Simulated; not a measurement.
**Ge2Sb2Te5 (P-3m1): G0W0 against the exchange fraction of its start**

Wanted: the sensitivity of G0W0 for Ge2Sb2Te5 (P-3m1) to the exact-exchange fraction.

Main program and level: unnamed code; G0W0 on a series of starts, plane waves, PAW.

### Step 1. The structure

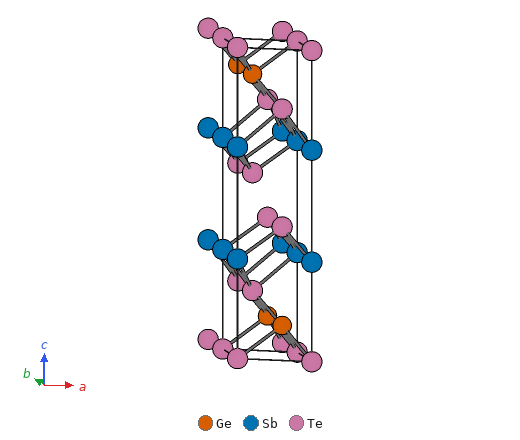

Start, viewed slightly off an axis; germanium orange, antimony blue, tellurium pink. 1×2×1 cells are drawn. Bonds to atoms that aren't drawn are left out. Some periodic images of atoms are drawn too.

Structure file:

```cif
data_structure
_symmetry_space_group_name_H-M 'P 1'
_symmetry_Int_Tables_number 1
_cell_length_a 4.2941
_cell_length_b 4.2941
_cell_length_c 17.1013
_cell_angle_alpha 90.000
_cell_angle_beta 90.000
_cell_angle_gamma 120.000
_cell_volume 273.09
loop_
_atom_site_label
_atom_site_type_symbol
_atom_site_fract_x
_atom_site_fract_y
_atom_site_fract_z
_atom_site_occupancy
Ge1 Ge 0.33333 0.66667 0.89711 1
Ge2 Ge 0.66667 0.33333 0.10290 1
Sb3 Sb 0.00000 0.00000 0.67993 1
Sb4 Sb 0.00000 0.00000 0.32007 1
Te5 Te 0.00000 0.00000 0.00000 1
Te6 Te 0.66667 0.33333 0.79846 1
Te7 Te 0.33333 0.66667 0.20154 1
Te8 Te 0.33333 0.66667 0.58011 1
Te9 Te 0.66667 0.33333 0.41989 1
```

The cell and positions are those that the Materials Project relaxed with its own functionals (PBE, PBE+U or r2SCAN), kept fixed. Spin-orbit coupling is left out unless a step names it.

### Step 2. Start PBE

Now the one-shot GW correction: screening in the RPA, then the self-energy of the levels asked for. This step takes PAW set soft_1 files.

This step: G0W0 on PBE, plane waves, PAW; PAW set soft_1.

input.yaml

```yaml
crystal:
  lattice:
    - [4.2940644248, 0.0, 0.0]
    - [-2.1470322124, 3.7187688774, 0.0]
    - [0.0, 0.0, 17.101346]
  atoms:
    - { symbol: Ge, position: [0.33333333, 0.66666667, 0.897105] }
    - { symbol: Ge, position: [0.66666667, 0.33333333, 0.102895] }
    - { symbol: Sb, position: [0.0, 0.0, 0.679932] }
    - { symbol: Sb, position: [0.0, 0.0, 0.320068] }
    - { symbol: Te, position: [0.0, 0.0, 0.0] }
    - { symbol: Te, position: [0.66666667, 0.33333333, 0.798458] }
    - { symbol: Te, position: [0.33333333, 0.66666667, 0.201542] }
    - { symbol: Te, position: [0.33333333, 0.66666667, 0.580108] }
    - { symbol: Te, position: [0.66666667, 0.33333333, 0.419892] }
kpoints:
  mp_grid: { grid: [6, 6, 2] }
hamiltonian:
  xc: pbe
  pseudopotentials: { kind: paw, paw: { folder: soft_1 } }
scf:
  occupations: { method: fixed }
gw:
  n_empty_bands: 1027
  ecut_chi: 140.0
  qp_bands: [v3, c3]
  qp_kpoints: band_edges
  screening: { model: contour_deformation }
```

The run is started by

```
dft run input.yaml --threads 2 --pin off --max-ram 92160MiB --backend cuda --events-out ev --progress --plain --runs-dir out --devices 1 --max-vram 13GiB
```

Numbers of over 12 decimals in the logs are rounded to 6 here.

Output:

```text
GPUs: using 1 of 1 available (devices: 1).
Engine: dft, x86_64-unknown-linux-gnu
Pseudopotentials: kind: paw
Pseudopotential: Ge, paw, valence charge 14, recommended cutoff 420 eV (normal), soft_1/Ge.paw
Pseudopotential: Sb, paw, valence charge 15, recommended cutoff 420 eV (normal), soft_1/Sb.paw
Pseudopotential: Te, paw, valence charge 16, recommended cutoff 420 eV (normal), soft_1/Te.paw
Functional definition: PBE
  parameter kappa = 0.804
  parameter beta = 0.066725
  exchange = pbe_x(kappa = kappa, mu = beta*pi^2/3)
  correlation = pbe_c(beta = beta)
device memory: the entry about to start is reckoned to put 3.3 GiB on a device that reports 45.3 GiB free (of which the cap on the GPU budget leaves the run 13.0 GiB)
GPU FFT provider: cuFFT
GPU libraries: cuBLAS 13.8.2, cuFFT 12.4.0, cuSOLVER 12.3.4
Crystal: 9 atoms, lattice volume = 273.085 Å³
Basis set: ecut = 420 eV, 5295 PW (Γ)
Bands: 83, of which v1, the nominal top of the filled ones, is band 69 counted from 1 (68 counted from 0)
Symmetry: 12 space group operations
Space group: P-3m1 (ITA 164), of the structure as read, at distance tolerance 6.5e-5 Å
k-points: 14 of 72
Non-local potential: Ge, projectors of the file, l = 0: 2, l = 1: 2, l = 2: 3, l = 3: 1
Non-local potential: Sb, projectors of the file, l = 0: 2, l = 1: 2, l = 2: 2, l = 3: 1
Non-local potential: Te, projectors of the file, l = 0: 2, l = 1: 2, l = 2: 2, l = 3: 1
PAW form: soft (Blöchl's): semilocal exchange-correlation on the pseudo side does not see the compensation charge
PAW one-centre angular grid: Ge, 590 points (default); XC on 64 Gauss nodes
PAW one-centre angular grid: Sb, 590 points (default); XC on 64 Gauss nodes
PAW one-centre angular grid: Te, 590 points (default); XC on 64 Gauss nodes
Initial density: superposition of atomic densities (chi_scale 0.1, normalization cell, long waves kept (reshape's long-wave potential 0.31 eV rms))
Initial wavefunctions: pseudopotential atomic-orbital guess
GPU buffer pool allocated for 108000 grid points (all kernels)
GPU transforms: local potential and band sums: pruned to the plane-wave sphere, on 30×30×120
Functional: x = pbe(κ = 0.804, μ = 0.219515), c = pbe(β = 0.066725)
SCF iter   1: F=—  HF=-56460.918290 eV  |F-HF|=—  |Δ(HF+E_count)|=         —  Δρ=1.54e-2  dr2=1.06e1  ethr=3.10e-3  ⟨swp⟩=4.9  Hψ=3724  notcnv=0  defer=161
preconditioner: auto → Resta (q_TF=auto, 2.435 Å⁻¹)  ε∞=4.6  [insulator: Δε(μ)=0.115 eV  Ē_g=8.223 eV  n_scr=66 (ndim 8)  ℏωp=15.6 eV  f_vac=0.005  ε∞_Penn≈4.6]
SCF iter   2: F=—  HF=-56461.175641 eV  |F-HF|=—  |Δ(HF+E_count)|=   2.57e-1  Δρ=1.54e-2  dr2=1.77e1  ethr=3.10e-3  ⟨swp⟩=3.0  Hψ=1526  notcnv=0  defer=135
SCF iter   3: F=—  HF=-56460.342477 eV  |F-HF|=—  |Δ(HF+E_count)|=   8.33e-1  Δρ=7.96e-3  dr2=2.08e-1  ethr=3.10e-3  ⟨swp⟩=2.6  Hψ=1391  notcnv=0  defer=155
SCF iter   4: F=—  HF=-56460.336298 eV  |F-HF|=—  |Δ(HF+E_count)|=   6.18e-3  Δρ=2.89e-3  dr2=4.42e-2  ethr=1.51e-4  ⟨swp⟩=3.0  Hψ=1513  notcnv=0  defer=165
SCF iter   5: F=—  HF=-56460.340639 eV  |F-HF|=—  |Δ(HF+E_count)|=   4.34e-3  Δρ=1.32e-3  dr2=2.28e-2  ethr=3.21e-5  ⟨swp⟩=2.0  Hψ=1177  notcnv=0  defer=168
SCF iter   6: F=—  HF=-56460.338525 eV  |F-HF|=—  |Δ(HF+E_count)|=   2.11e-3  Δρ=4.63e-4  dr2=2.81e-3  ethr=1.65e-5  ⟨swp⟩=3.0  Hψ=1362  notcnv=0  defer=168
SCF iter   7: F=—  HF=-56460.338254 eV  |F-HF|=—  |Δ(HF+E_count)|=   2.70e-4  Δρ=1.26e-4  dr2=1.26e-4  ethr=2.04e-6  ⟨swp⟩=2.0  Hψ=1493  notcnv=0  defer=167
SCF iter   8: F=—  HF=-56460.338286 eV  |F-HF|=—  |Δ(HF+E_count)|=   3.19e-5  Δρ=5.56e-5  dr2=1.45e-5  ethr=9.10e-8  ⟨swp⟩=2.0  Hψ=1537  notcnv=0  defer=125
SCF iter   9: F=—  HF=-56460.338295 eV  |F-HF|=—  |Δ(HF+E_count)|=   9.04e-6  Δρ=2.17e-5  dr2=4.62e-6  ethr=1.05e-8  ⟨swp⟩=2.0  Hψ=1638  notcnv=0  defer=102
[...]
Internal energy: -56460.338296 eV  (E = F + TS)
E sigma→0 (E₀):  -56460.338296 eV
Fermi energy:    9.232359 eV
--- Per-component energies (eV) ---
  E_band       = -1932.641207
  E_kinetic    = 1362.093395
  E_local      = -15942.033419  (includes V_loc(G=0)·N_el)
  E_nonlocal   = 1527.975823
  E_hartree    = 7589.464728
  E_xc         = -953.676352
  E_vxc        = -820.572287  (∫ρ·V_xc dr)
  E_paw        = -36448.529013  (= ΣΔE_a)
  E_vpaw       = -3239.035159  (= ΣTr[D̂ρ^β])
  E_aug_tail   = 0.000745  (compensation charges beyond the density's cutoff)
  E_ewald      = -13595.634202
  E_smearing   = -0.000000  (= −TS)
  E_closure    = -0.000000  (closes the sum)
  Σ components = -56460.338296   (vs F -56460.338296, Δ=0.00e0)
--- Band table (eV; the first three rows and the last of 14) ---
  k-point 0: bands = [... 65 lower, 7.9659, 8.0896, 8.4004, 9.2324, 9.5072, 9.5072, 9.5544, 10.1499, ... 10 higher]
  k-point 1: bands = [... 65 lower, 7.8852, 7.8852, 8.5331, 9.0949, 9.7323, 9.7323, 9.8016, 9.8016, ... 10 higher]
  k-point 2: bands = [... 65 lower, 7.9100, 8.1680, 8.5684, 9.0034, 9.7843, 9.8263, 10.3526, 10.4307, ... 10 higher]
  k-point 13: bands = [... 65 lower, 7.5118, 7.8807, 7.8807, 7.9617, 10.7754, 10.7754, 10.9429, 10.9429, ... 10 higher]
--- G₀W₀: contour deformation, 8 samples at zero and on the imaginary axis and 1 off it, 72 q-points, 1027 empty bands' worth ---
  eigenvalues of the whole cell's RPA ε∞ on this k-mesh (on a slab, of 1 + 4πα/V) = 55.0534, 134.0868, 134.0868; static W/v taken at q = 0 is 0.007625
  bands read: the sum over 1096 bands ends inside a degenerate multiplet in 1 slot, whose members it reads at an even weight; the widest, k=0: bands 1096 to 1097 (counted from 1) at 1/2 each
  gw.qp_kpoints: band_edges: 10 of 14 stored k-points solved, in 1 pass; an edge of the gap read off the rows below is read off those points alone
    valence top: of the k-points left out ik 9 came nearest to being solved in a further pass, in band 69 (counted from 1, as in the quasiparticle table): it holds the edge there only if its correction is more favourable than any solved in that band by at least 0.747 eV; those differ by 0.091 eV
    conduction bottom: of the k-points left out ik 4 came nearest to being solved in a further pass, in band 70 (counted from 1, as in the quasiparticle table): it holds the edge there only if its correction is more favourable than any solved in that band by at least 0.582 eV; those differ by 0.047 eV
  `?` marks the rows in doubt; gw_qp.tsv's column doubts and the gw_qp event give each row's grounds
    ik  band        ε_KS         Σx   Σc(E_QP)       V_xc       Z   E_QP_lin       E_QP  E_QP is
     0    67      8.0896   -14.3533    -0.0255   -14.1362  0.7395     7.8379     7.8470  root
     0    68      8.4004   -14.3958     0.1303   -13.9751  0.7384     8.1116     8.1100  root
     0    69      9.2324   -14.2837    -0.2954   -14.2907  0.7433     8.9453     8.9440  root ?
     0    70      9.5072    -9.7389    -2.9662   -12.5174  0.7424     9.3209     9.3195  root
     0    71      9.5072    -9.7389    -2.9662   -12.5174  0.7424     9.3209     9.3195  root
     0    72      9.5544    -9.5551    -3.2277   -12.6261  0.7520     9.3986     9.3976  root
     1    67      7.8852   -15.0685     1.0827   -13.5966  0.7241     7.5005     7.4961  root
     1    68      8.5331   -13.9138    -0.2066   -13.8720  0.7441     8.2741     8.2847  root ?
     1    69      9.0949   -13.8519    -0.4165   -14.0077  0.7442     8.8179     8.8342  root ?
     1    70      9.7323    -9.7412    -3.0576   -12.6099  0.7400     9.5447     9.5434  root
     1    71      9.7323    -9.7412    -3.0576   -12.6099  0.7400     9.5447     9.5434  root
     1    72      9.8016   -10.0557    -3.0552   -12.9351  0.7395     9.6271     9.6258  root
     2    67      8.1680   -15.2831     0.9652   -13.9305  0.7296     7.7849     7.7805  root
     2    68      8.5684   -15.2213     0.4628   -14.4265  0.7364     8.2409     8.2364  root
     2    69      9.0034   -14.5946    -0.0130   -14.3030  0.7419     8.7024     8.6988  root
     2    70      9.7843    -9.9477    -3.2833   -13.0889  0.7463     9.6431     9.6423  root
     2    71      9.8263    -9.7976    -3.1224   -12.7447  0.7389     9.6522     9.6510  root
[...]
12    68      8.4589   -14.9120     0.5452   -14.0145  0.7360     8.1112     8.1066  root
    12    69      8.5669   -15.0142     0.4688   -14.1933  0.7379     8.2196     8.2147  root
    12    70      9.9334    -9.4940    -3.3140   -12.6518  0.7428     9.7782     9.7772  root
    12    71      9.9334    -9.4940    -3.3140   -12.6518  0.7428     9.7782     9.7772  root
    12    72     10.1760    -9.5262    -3.3875   -12.7622  0.7392    10.0256    10.0245  root
[key lines of the parts left out:]
SCF converged after 11 iterations
Free energy (F): -56460.338296 eV
```

Wall time 4.5 min (1 × NVIDIA H100 80GB HBM3 (shared by 6 runs) with 2 threads of AMD EPYC 7R13 (Zen 3), shared host); peak memory 5.3 GiB.

Reading the cycles: dr2 is the Hartree energy of the density residual (eV), the measure of convergence; HF is the Harris–Foulkes estimate of the energy, which meets the free energy F at convergence.

This step gave:

```
bands summed                                 : 1096
RPA ε∞ on this mesh (eigenvalues)            : 55.05, 134.1, 134.1
plane waves in the screening matrix          : 999
q-points in the mesh                         : 72
G0W0 gap on the mesh                         : 0.3756 eV
k of the valence top                         : 0, 0, 0
k of the conduction bottom                   : 0, 0, 0
starting gap on the mesh                     : 0.2749 eV
Z at the valence top                         : 0.7433
Z at the conduction bottom                   : 0.7424
least direct G0W0 gap on the computed points : 0.3756 eV
```

The gap on the mesh goes from 0.27 eV to 0.38 eV, a correction of +0.10 eV. The program marks an edge row as in doubt. Between the two edge states, bare exchange in place of the xc potential would open the gap by 2.77 eV, and correlation takes back 2.67 eV.

### Step 3. Start PBE with 10 % screened exact exchange

The share of exact exchange in the start is moved, to follow start and result together. These starts are built on PBE, whatever the semilocal base run was.

This step: G0W0 on PBE with a share 0.1 of screened exact exchange (omega 0.2078 1/A), plane waves, PAW; PAW set soft_1.

input.yaml: that of step 2 with these lines changed.

```diff
@@ -18,3 +18,6 @@
 hamiltonian:
-  xc: pbe
+  xc:
+    exchange: pbe
+    correlation: pbe
+    exx: { coeff: 0.1, omega: 0.2078 }
   pseudopotentials: { kind: paw, paw: { folder: soft_1 } }
```

Output:

```text
GPUs: using 1 of 1 available (devices: 1).
[...]
davidson cushion auto → on  (no smearing: the cushion is to keep the highest requested band from converging to the state above it; pin scf.eigensolver.cushion to override)
[...]
GPU FFT provider: cuFFT
GPU libraries: cuBLAS 13.8.2, cuFFT 12.4.0, cuSOLVER 12.3.4
Crystal: 9 atoms, lattice volume = 273.085 Å³
Basis set: ecut = 420 eV, 5295 PW (Γ)
Bands: 83, of which v1, the nominal top of the filled ones, is band 69 counted from 1 (68 counted from 0)
Symmetry: 12 space group operations
[...]
k-points: 14 of 72
[...]
GPU buffer pool allocated for 108000 grid points (all kernels)
[...]
SCF iter   1: F=—  HF=-56460.690104 eV  |F-HF|=—  |Δ(HF+E_count)|=         —  Δρ=1.53e-2  dr2=1.06e1  ethr=1.00e-1  ⟨swp⟩=8.8  Hψ=3229  notcnv=0
[...]
0    67      8.0196   -14.3601    -0.0462   -14.2062  0.7503     7.8173     7.8197  root
     0    68      8.3234   -14.4272     0.1361   -14.0649  0.7495     8.0939     8.0972  root
     0    69      9.1688   -14.2901    -0.2620   -14.3155  0.7542     8.9287     8.9322  root
     0    70      9.5161    -9.6437    -2.9752   -12.4289  0.7531     9.3272     9.3261  root
     0    71      9.5161    -9.6437    -2.9752   -12.4289  0.7531     9.3272     9.3261  root
     0    72      9.6024    -9.4492    -3.2607   -12.5312  0.7621     9.4247     9.4238  root
     1    67      7.7240   -15.0766     1.0845   -13.7336  0.7351     7.4595     7.4655  root
     1    68      8.4795   -13.9169    -0.2190   -13.9223  0.7548     8.2633     8.2659  root
[...]
12    69      8.4516   -15.0140     0.4812   -14.2771  0.7484     8.1909     8.1960  root
    12    70      9.9784    -9.3979    -3.3176   -12.5343  0.7532     9.7982     9.7971  root
    12    71      9.9784    -9.3979    -3.3176   -12.5343  0.7532     9.7982     9.7971  root
    12    72     10.2274    -9.4303    -3.3839   -12.6340  0.7499    10.0484    10.0472  root
[key lines of the parts left out:]
Free energy (F): -56472.993949 eV
Fermi energy:    9.168841 eV
```

Wall time 6.6 min (1 × NVIDIA H100 80GB HBM3 (shared by 6 runs) with 2 threads); peak memory 6.2 GiB; 9.3 min of CPU time.

This step gave:

* bands summed: 1096
* RPA ε∞ on this mesh (eigenvalues): 43.90, 92.02, 92.02
* plane waves in the screening matrix: 999
* q-points in the mesh: 72
* G0W0 gap on the mesh: 0.3938 eV
* k of the valence top: 0, 0, 0
* k of the conduction bottom: 0, 0, 0
* starting gap on the mesh: 0.3472 eV
* Z at the valence top: 0.7542
* Z at the conduction bottom: 0.7531
* least direct G0W0 gap on the computed points: 0.3938 eV

Against the run with 6×6×2 mesh, 1027 empty bands, screening to 140 eV, PAW set soft_1 files on PBE, the gap moves by +0.018 eV, while the start moved by +0.07 eV.

### Step 4. Start PBE with 15 % screened exact exchange

This step: G0W0 on PBE with a share 0.15 of screened exact exchange (omega 0.2078 1/A), plane waves, PAW; PAW set soft_1.

input.yaml: that of step 3 with these lines changed.

```diff
@@ -21,3 +21,3 @@
     correlation: pbe
-    exx: { coeff: 0.1, omega: 0.2078 }
+    exx: { coeff: 0.15, omega: 0.2078 }
   pseudopotentials: { kind: paw, paw: { folder: soft_1 } }
```

Output:

```text
GPUs: using 1 of 1 available (devices: 1).
[...]
GPU FFT provider: cuFFT
GPU libraries: cuBLAS 13.8.2, cuFFT 12.4.0, cuSOLVER 12.3.4
Crystal: 9 atoms, lattice volume = 273.085 Å³
Basis set: ecut = 420 eV, 5295 PW (Γ)
Bands: 83, of which v1, the nominal top of the filled ones, is band 69 counted from 1 (68 counted from 0)
Symmetry: 12 space group operations
[...]
k-points: 14 of 72
[...]
1    67      7.6445   -14.8785     0.5197   -14.1841  0.7445     7.4684     7.4699  root
     1    68      8.4533   -13.9208    -0.2196   -13.9472  0.7599     8.2586     8.2601  root
[...]
12    69      8.3924   -15.0142     0.4797   -14.3213  0.7535     8.1770     8.1793  root
    12    70     10.0031    -9.3501    -3.3187   -12.4737  0.7582     9.8091     9.8080  root
    12    71     10.0031    -9.3501    -3.3187   -12.4737  0.7582     9.8091     9.8080  root
    12    72     10.2551    -9.3825    -3.3815   -12.5684  0.7550    10.0607    10.0595  root
[key lines of the parts left out:]
Free energy (F): -56479.354664 eV
Fermi energy:    9.135667 eV
```

Elapsed: 6.8 min, on 1 × NVIDIA H100 80GB HBM3 (shared by 6 runs) with 2 threads; peak memory 6.2 GiB.

This step gave:

```yaml
bands_summed: 1096
rpa_eps_infinity_on_this_mesh_eigenvalues: 39.78, 78.37, 78.37
plane_waves_in_the_screening_matrix: 999
g0w0_gap_on_the_mesh: 0.4081 eV
k_of_the_valence_top: 0, 0, 0
k_of_the_conduction_bottom: 0, 0, 0
starting_gap_on_the_mesh: 0.3868 eV
least_direct_g0w0_gap_on_the_computed_points: 0.4081 eV
```

Against the run with 6×6×2 mesh, 1027 empty bands, screening to 140 eV, PAW set soft_1 files on PBE with 10 % screened exact exchange, the gap moves by +0.014 eV, while the start moved by +0.04 eV.

### Step 5. Start PBE with 35 % screened exact exchange

This step: G0W0 on PBE with a share 0.35 of screened exact exchange (omega 0.2078 1/A), plane waves, PAW; PAW set soft_1.

input.yaml: that of step 4 with these lines changed.

```diff
@@ -21,3 +21,3 @@
     correlation: pbe
-    exx: { coeff: 0.15, omega: 0.2078 }
+    exx: { coeff: 0.35, omega: 0.2078 }
   pseudopotentials: { kind: paw, paw: { folder: soft_1 } }
```

Output:

```text
GPUs: using 1 of 1 available (devices: 1).
[...]
GPU FFT provider: cuFFT
GPU libraries: cuBLAS 13.8.2, cuFFT 12.4.0, cuSOLVER 12.3.4
Crystal: 9 atoms, lattice volume = 273.085 Å³
Basis set: ecut = 420 eV, 5295 PW (Γ)
Bands: 83, of which v1, the nominal top of the filled ones, is band 69 counted from 1 (68 counted from 0)
Symmetry: 12 space group operations
[...]
k-points: 14 of 72
[...]
1    67      7.4250   -14.9243     0.4848   -14.4309  0.7639     7.4164     7.4164  root
     1    68      8.3501   -13.9481    -0.2050   -14.0481  0.7787     8.2449     8.2451  root
[...]
13    69      7.4855   -14.5989     0.7314   -13.8796  0.7633     7.4976     7.4976  root
    13    70     11.0190    -9.6472    -3.5042   -12.8624  0.7618    10.7321    10.7300  root
    13    71     11.0190    -9.6472    -3.5042   -12.8624  0.7618    10.7321    10.7300  root
    13    72     11.2176    -9.8289    -3.6054   -13.1451  0.7606    10.9307    10.9284  root
[key lines of the parts left out:]
Free energy (F): -56505.014453 eV
Fermi energy:    8.993836 eV
```

Run time: 8.4 min. Hardware: 1 × NVIDIA H100 80GB HBM3 (shared by 6 runs) with 2 threads; peak memory 6.4 GiB; 12 min of CPU time.

Numbers from this step:

| Property | Result |
| --- | --- |
| bands summed | 1096 |
| RPA ε∞ on this mesh (eigenvalues) | 28.36, 46.85, 46.85 |
| plane waves in the screening matrix | 999 |
| G0W0 gap on the mesh | 0.4690 eV |
| k of the valence top | 0, 0, 0 |
| k of the conduction bottom | 0, 0, 0 |
| starting gap on the mesh | 0.5678 eV |
| least direct G0W0 gap on the computed points | 0.4690 eV |

Against the run with 6×6×2 mesh, 1027 empty bands, screening to 140 eV, PAW set soft_1 files on PBE with 15 % screened exact exchange, the gap moves by +0.06 eV, while the start moved by +0.18 eV.

(Continued in part 2 of 2.)

[Paths, hosts, dates, memory and timing lines, banners, echoed tables and standing remarks are left out of the program output.]

[Logs are printed without paths, hosts, clocks, repeated set-up lines and the standing remarks that a program may print on its own settings, such as how far it seeks lower states.]

[Runs of the session that timed out or met a known fault of the program may be left out.]

[Cells called generated may have been cut or substituted from an entry of the Crystallography Open Database or the Materials Project.]

[Hosts, paths, dates, database ids (printed as entryN), source tags and the programs' standing remarks are cut or masked in the printed files.]
